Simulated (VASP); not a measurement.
## MgPt: geometry relaxation

System: MgPt (2 atoms in the cell).
Method: Kohn-Sham DFT of a periodic cell, PBEsol, VASP PAW PBE potentials, recommended, no spin polarisation (VASP 6.6.1).

The structure was made by swapping elements on the sites of another compound; it need not be a known phase.

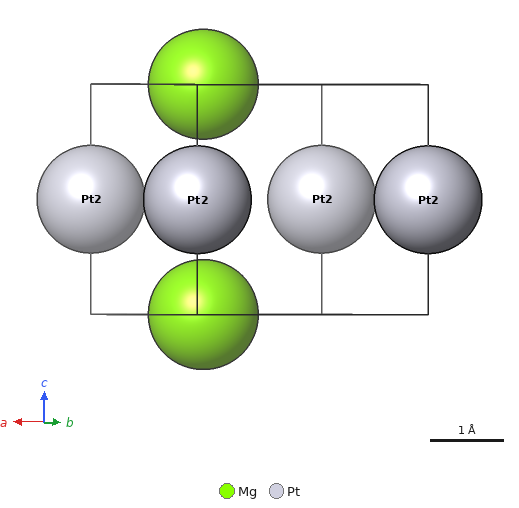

*The starting structure (spheres-only view of the cell of the calculation, seen at an oblique angle; atoms are numbered from 1 in the order of the input).*

INCAR
```
SYSTEM = MgPt
PREC = Accurate
ENCUT = 520
EDIFF = 1E-7
ISMEAR = 1
SIGMA = 0.2
LREAL = .False.
LASPH = .True.
NELM = 100
ALGO = Fast
ISIF = 2
LWAVE = .False.
LCHARG = .False.
GGA = PS
IBRION = 2
NSW = 40
EDIFFG = -0.02
```

KPOINTS
```
regular mesh
0
Gamma
  10 10 8
  0 0 0
```

POSCAR
```
MgPt
1.0
    3.2053015200      0.0000000000      0.0000000000
   -1.6026507600      2.7758725400      0.0000000000
    0.0000000000      0.0000000000      3.1972974400
Mg Pt
1 1
Direct
    0.6666666700      0.3333333300      0.0000000000
    0.0000000000      0.0000000000      0.5000000000
```

Machine: 1 thread of Intel Xeon (Emerald Rapids), 450 GiB of memory available, shared host.

Launch command:
```bash
cat potpaw_PBE.64/Mg/POTCAR potpaw_PBE.64/Pt/POTCAR > POTCAR
mpirun -np 1 vasp_std > vasp.out
```

OSZICAR
```
N       E                     dE             d eps       ncg     rms          rms(c)
DAV:   1     0.437298209258E+02    0.43730E+02   -0.58960E+03  1400   0.107E+03
DAV:   2    -0.813813371170E+01   -0.51868E+02   -0.49150E+02  1556   0.184E+02
DAV:   3    -0.915888518715E+01   -0.10208E+01   -0.10159E+01  1702   0.254E+01
DAV:   4    -0.916294315861E+01   -0.40580E-02   -0.40577E-02  1516   0.182E+00
DAV:   5    -0.916298177841E+01   -0.38620E-04   -0.38620E-04  1618   0.190E-01    0.681E+00
RMM:   6    -0.887388910142E+01    0.28909E+00   -0.80493E-01  1400   0.766E+00    0.211E+00
RMM:   7    -0.884181619263E+01    0.32073E-01   -0.27356E-02  1400   0.155E+00    0.123E+00
RMM:   8    -0.882769337663E+01    0.14123E-01   -0.82736E-03  1400   0.822E-01    0.833E-02
RMM:   9    -0.882770233170E+01   -0.89551E-05   -0.14715E-03  1421   0.332E-01    0.729E-02
RMM:  10    -0.882769389153E+01    0.84402E-05   -0.21135E-04  1407   0.119E-01    0.306E-02
RMM:  11    -0.882769639897E+01   -0.25074E-05   -0.45015E-05  1413   0.480E-02    0.162E-02
RMM:  12    -0.882769596561E+01    0.43337E-06   -0.82652E-06  1400   0.241E-02    0.275E-03
RMM:  13    -0.882769606023E+01   -0.94629E-07   -0.19872E-06  1335   0.109E-02    0.203E-03
RMM:  14    -0.882769606454E+01   -0.43032E-08   -0.38345E-07  1109   0.495E-03
   1 F= -.88276961E+01 E0= -.88278123E+01  d E =-.882770E+01
```

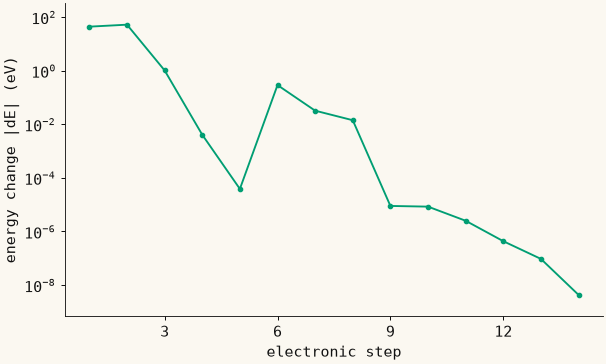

*Convergence of the self-consistent field: energy change |dE| against the electronic step.*

It takes 14 electronic steps. The density is held fixed in the first few steps, and dE rises again when its update begins.

Parts of OUTCAR
```
SYSTEM = MgPt
   PREC = Accurate
   ENCUT = 520
   EDIFF = 1E-7
   ISMEAR = 1
   LREAL = .False.
   LASPH = .True.
   NELM = 100
   ISIF = 2
   GGA = PS
   IBRION = 2
   NSW = 40
   EDIFFG = -0.02

 ion  position               nearest neighbor table
   1  0.667  0.333  0.000-   2 2.45   2 2.45   2 2.45   2 2.45   2 2.45   2 2.45
   2  0.000  0.000  0.500-   1 2.45   1 2.45   1 2.45   1 2.45   1 2.45   1 2.45

  LATTYP: Found a hexagonal cell.
 ALAT       =     3.2053015200
 C/A-ratio  =     0.9975028621

  Lattice vectors:

 A1 = (   3.2053015200,   0.0000000000,   0.0000000000)
 A2 = (  -1.6026507600,   2.7758725400,   0.0000000000)
 A3 = (   0.0000000000,   0.0000000000,   3.1972974400)

Analysis of symmetry for initial positions (statically):
=====================================================================
 Subroutine PRICEL returns:
 Original cell was already a primitive cell.

 Routine SETGRP: Setting up the symmetry group for a
 hexagonal supercell.

 Subroutine GETGRP returns: Found 12 space group operations
 (whereof 12 operations were pure point group operations)
 out of a pool of 24 trial point group operations.

The static configuration has the point symmetry D_3h.

Analysis of symmetry for dynamics (positions and initial velocities):
=====================================================================
 Subroutine PRICEL returns:
 Original cell was already a primitive cell.

 Routine SETGRP: Setting up the symmetry group for a
 hexagonal supercell.

 Subroutine GETGRP returns: Found 12 space group operations
 (whereof 12 operations were pure point group operations)
 out of a pool of 24 trial point group operations.

The dynamic configuration has the point symmetry D_3h.

 Subroutine INISYM returns: Found 12 space group operations
 (whereof 12 operations are pure point group operations),
 and found     1 'primitive' translations

----------------------------------------------------------------------------------------

                                     Primitive cell

  volume of cell :      28.4480

  direct lattice vectors                    reciprocal lattice vectors
     3.205301520  0.000000000  0.000000000     0.311983130  0.180123544  0.000000000
    -1.602650760  2.775872540  0.000000000     0.000000000  0.360247088  0.000000000
     0.000000000  0.000000000  3.197297440     0.000000000  0.000000000  0.312764145

  length of vectors
     3.205301520  3.205301517  3.197297440     0.360247088  0.360247088  0.312764145

  position of ions in fractional coordinates (direct lattice)
     0.666666670  0.333333330  0.000000000
     0.000000000  0.000000000  0.500000000

  ion indices of the primitive-cell ions
   primitive index   ion index
                 1           1
                 2           2

----------------------------------------------------------------------------------------

 KPOINTS: regular mesh

Automatic generation of k-mesh.
 Grid dimensions read from file:
 generate k-points for:   10   10    8

 Generating k-lattice:

  Cartesian coordinates                     Fractional coordinates (reciprocal lattice)
     0.031198313  0.018012354  0.000000000     0.100000000  0.000000000  0.000000000
     0.000000000  0.036024709  0.000000000     0.000000000  0.100000000  0.000000000
     0.000000000  0.000000000  0.039095518     0.000000000  0.000000000  0.125000000

  Length of vectors
     0.036024709  0.036024709  0.039095518

  Shift w.r.t. Gamma in fractional coordinates (k-lattice)
     0.000000000  0.000000000  0.000000000

 Subroutine IBZKPT returns following result:
 ===========================================

 Found     70 irreducible k-points:

 Following reciprocal coordinates:
            Coordinates               Weight
  0.000000  0.000000  0.000000      1.000000
  0.100000 -0.000000  0.000000      6.000000
  0.200000 -0.000000  0.000000      6.000000
  0.300000 -0.000000  0.000000      6.000000
  0.400000 -0.000000  0.000000      6.000000
  0.500000 -0.000000  0.000000      3.000000
  0.100000  0.100000  0.000000      6.000000
  0.200000  0.100000  0.000000     12.000000
  0.300000  0.100000  0.000000     12.000000
  0.400000  0.100000  0.000000     12.000000
  0.200000  0.200000  0.000000      6.000000
  0.300000  0.200000  0.000000     12.000000
  0.400000  0.200000  0.000000      6.000000
  0.300000  0.300000  0.000000      6.000000
  0.000000  0.000000  0.125000      2.000000
  0.100000 -0.000000  0.125000     12.000000
  0.200000 -0.000000  0.125000     12.000000
  0.300000 -0.000000  0.125000     12.000000
  0.400000 -0.000000  0.125000     12.000000
  0.500000 -0.000000  0.125000      6.000000
  0.100000  0.100000  0.125000     12.000000
  0.200000  0.100000  0.125000     24.000000
  0.300000  0.100000  0.125000     24.000000
  0.400000  0.100000  0.125000     24.000000
 [... further k-points ...]
   k-points           NKPTS =     70   k-points in BZ     NKDIM =     70   number of bands    NBANDS=     10
   number of dos      NEDOS =    301   number of ions     NIONS =      2
   total plane-waves  NPLWV =  13824
   dimension x,y,z NGX =    24 NGY =   24 NGZ =   24
   dimension x,y,z NGXF=    48 NGYF=   48 NGZF=   48
   ions per type =               1   1
   NGX,Y,Z   is equivalent  to a cutoff of  12.45, 12.45, 12.48 a.u.
   NGXF,Y,Z  is equivalent  to a cutoff of  24.90, 24.90, 24.96 a.u.
 SYSTEM =  MgPt
   PREC   = accura    normal or accurate (medium, high low for compatibility)
   ISTART =      0    job   : 0-new  1-cont  2-samecut
   ICHARG =      2    charge: 1-file 2-atom 10-const
   ISPIN  =      1    spin polarized calculation?
   LNONCOLLINEAR =      F non collinear calculations
   LSORBIT =      F    spin-orbit coupling
   LASPH  =      T    aspherical Exc in radial PAW
   ENCUT  =  520.0 eV  38.22 Ry    6.18 a.u.   5.96  5.96  5.94*2*pi/ulx,y,z
   NELM   =    100;   NELMIN=  2; NELMDL= -5     # of ELM steps
   EDIFF  = 0.1E-06   stopping-criterion for ELM
   LREAL  =      F    real-space projection
   EDIFFG = -.2E-01   stopping-criterion for IOM
   NSW    =     40    number of steps for IOM
   IBRION =      2    ionic relax: 0-MD 1-quasi-New 2-CG
   NFREE  =      1    steps in history (QN), initial steepest desc. (CG)
   ISIF   =      2    stress and relaxation
   ISYM   =      2    0-nonsym 1-usesym 2-fastsym
   POTIM  = 0.5000    time-step for ionic-motion
   TEBEG  =    0.0;   TEEND  =   0.0 temperature during run
   PSTRESS=    0.0 pullay stress
   NELECT =      12.0000    total number of electrons
   NUPDOWN=      -1.0000    fix difference up-down
   EMIN   =  10.00;   EMAX   =-10.00  energy-range for DOS
   EFERMI =   0.00;   METHOD = LEGACY
   ISMEAR =     1;   SIGMA  =   0.20  broadening in eV -4-tet -1-fermi 0-gaus
   EFERMI_NEDOS =   21; number of points for ismear=-14 and -15
   IALGO  =     68    algorithm
   IMIX   =      4    mixing-type and parameters
     AMIX     =   0.40;   BMIX     =  1.00
     AMIX_MAG =   1.60;   BMIX_MAG =  1.00
  volume/ion in A,a.u.               =      14.22        95.99
  Fermi-wavevector in a.u.,A,eV,Ry     =   1.227773  2.320155 20.509785  1.507427
  Thomas-Fermi vector in A             =   2.362724
   LORBIT       =      0    0 simple, 1 ext, 2 COOP (PROOUT), +10 PAW based schemes
   GGA     = PS    functional components
   LHFCALC =     F    Hartree Fock is set to
   AEXX    =    0.0000 exact exchange contribution
   IVDW    =     0    specifies the selected vdW correction
   LEPSILON=     F    determine dielectric tensor
   LRPA    =     F    only Hartree local field effects (RPA)
 conjugate gradient relaxation of ions
 non-spin polarized calculation
 RMM-DIIS sequential band-by-band and
 Methfessel and Paxton  Order N= 1 SIGMA  =   0.20
  energy-cutoff  :      520.00
  volume of cell :       28.45
 maximum number of plane-waves:       782
 NGX is ok and might be reduce to    24
   NGX = 11   NGY = 11   NGZ = 11

 number of electron      11.9999999 magnetization

 Free energy of the ion-electron system (eV)
  ---------------------------------------------------
  ext. energy  EPLUGINS =         0.00000000
  ---------------------------------------------------
  free energy    TOTEN  =        -8.82769606 eV

  energy without entropy =       -8.82804465  energy(sigma->0) =       -8.82781226

 E-fermi :   8.1709     XC(G=0): -12.0129     alpha+bet :-14.8180

 val. band max:        8.1685883938   @ k =   0.4000   0.2000   0.0000
 cond. band min:       8.1983184380   @ k =   0.3000   0.3000   0.3750
 fundamental gap:      0.0297300443
 Fermi energy:         8.1709234623

 k-point     1 :       0.0000    0.0000    0.0000
  band No.  band energies     occupation
      1      -1.1678      2.00000
      2       2.9846      2.00000
      3       4.6597      2.00000
      4       4.6597      2.00000
      5       5.9642      2.00000
      6       5.9642      2.00000
      7      14.1949      0.00000
      8      17.3359      0.00000
      9      17.9819      0.00000
     10      17.9819      0.00000

 k-point     2 :       0.1000   -0.0000    0.0000
  band No.  band energies     occupation
      1      -0.9399      2.00000
      2       3.0612      2.00000
      3       4.5352      2.00000
      4       4.8151      2.00000
      5       5.8089      2.00000
      6       5.9293      2.00000
      7      14.5587      0.00000
      8      16.3383      0.00000
      9      17.5252      0.00000
     10      17.9809      0.00000

 k-point     3 :       0.2000   -0.0000    0.0000
  band No.  band energies     occupation
      1      -0.2928      2.00000
      2       3.2415      2.00000
      3       4.2868      2.00000
      4       5.2531      2.00000
      5       5.4418      2.00000
      6       5.8394      2.00000
      7      14.1227      0.00000
      8      15.5219      0.00000
      9      16.5090      0.00000
     10      18.1055      0.00000

 k-point     4 :       0.3000   -0.0000    0.0000
  band No.  band energies     occupation
      1       0.6328      2.00000
      2       3.3174      2.00000
      3       4.2948      2.00000
      4       5.0469      2.00000
      5       5.7310      2.00000
      6       5.8762      2.00000
      7      11.7057     -0.00000
      8      15.3754      0.00000
      9      16.7871      0.00000
     10      18.0250      0.00000

 k-point     5 :       0.4000   -0.0000    0.0000
  band No.  band energies     occupation
      1       1.4907      2.00000
      2       3.2388      2.00000
      3       4.7622      2.00000
      4       4.8055      2.00000
      5       5.6455      2.00000
      6       6.4798      2.00000
      7       9.5337     -0.00000
      8      14.4412      0.00000
      9      17.8213      0.00000
     10      17.9399      0.00000

 [... the levels of 18 k-points are left out ...]

 k-point    24 :       0.4000    0.1000    0.1250
  band No.  band energies     occupation
      1       2.1589      2.00000
      2       3.4285      2.00000
      3       4.0270      2.00000
      4       5.3472      2.00000
      5       5.4525      2.00000
      6       7.1933      2.00000
      7       8.8066     -0.00007
      8      13.6953      0.00000
      9      16.8034      0.00000
     10      18.3590      0.00000

 [... further k-points ...]

------------------------ aborting loop because EDIFF is reached ----------------------------------------

  FORCE on cell =-STRESS in cart. coord.  units (eV):
  Direction    XX          YY          ZZ          XY          YZ          ZX
  --------------------------------------------------------------------------------------
  -------------------------------------------------------------------------------------
  Total        4.8985309      4.8985309      7.4825853      0.0000000      0.0000000      0.0000000
  in kB      275.8830283    275.8830277    421.4157949      0.0000000      0.0000000      0.0000000
  external PRESSURE =     324.3939503 kB  Pullay stress =       0.0000000 kB

 VOLUME and BASIS-vectors are now :
 -----------------------------------------------------------------------------
  energy-cutoff  :      520.00
  volume of cell :       28.45
      direct lattice vectors                 reciprocal lattice vectors
     3.205301520  0.000000000  0.000000000     0.311983130  0.180123544  0.000000000
    -1.602650760  2.775872540  0.000000000     0.000000000  0.360247088  0.000000000
     0.000000000  0.000000000  3.197297440     0.000000000  0.000000000  0.312764145

 POSITION                                       TOTAL-FORCE (eV/Angst)
 -----------------------------------------------------------------------------------
      1.60265      0.92529      0.00000         0.000000      0.000000      0.000000
      0.00000      0.00000      1.59865        -0.000000     -0.000000      0.000000
 -----------------------------------------------------------------------------------
    total drift:                                0.000001     -0.000000     -0.000000

  FREE ENERGIE OF THE ION-ELECTRON SYSTEM (eV)
  ---------------------------------------------------
  free  energy   TOTEN  =        -8.8276960645 eV

  energy  without entropy=       -8.8280446478  energy(sigma->0) =       -8.82781226

 reached required accuracy - stopping structural energy minimisation
```

CONTCAR
```
MgPt
   1.00000000000000
     3.2053015199999999    0.0000000000000000    0.0000000000000000
    -1.6026507600000000    2.7758725399999999    0.0000000000000000
     0.0000000000000000    0.0000000000000000    3.1972974399999998
  Mg              Pt
     1     1
Direct
     0.6666666699999979    0.3333333300000021    0.0000000000000000
     0.0000000000000000    0.0000000000000000    0.5000000000000000

  0.00000000E+00  0.00000000E+00  0.00000000E+00
  0.00000000E+00  0.00000000E+00  0.00000000E+00
```

Results in brief

```tsv
quantity	value
outcome	converged
space group (tolerance 0.01 Å)	P-6m2 (187)
electrons treated	12
free energy	−8.8277 eV
Fermi energy	8.171 eV
gap on the k-point mesh	none (metallic)
pressure	32.44 GPa
final volume	28.45 Å³
largest force (length of the vector)	under 0.001 eV/Å
wall time	15 s (CPU time 9.5 s; the host was busy)
peak memory	0.15 GiB
```

Remarks

Spin–orbit coupling is left out, which matters for Pt. The cell is under a pressure of 32 GPa at this level, so it is not at its equilibrium volume.
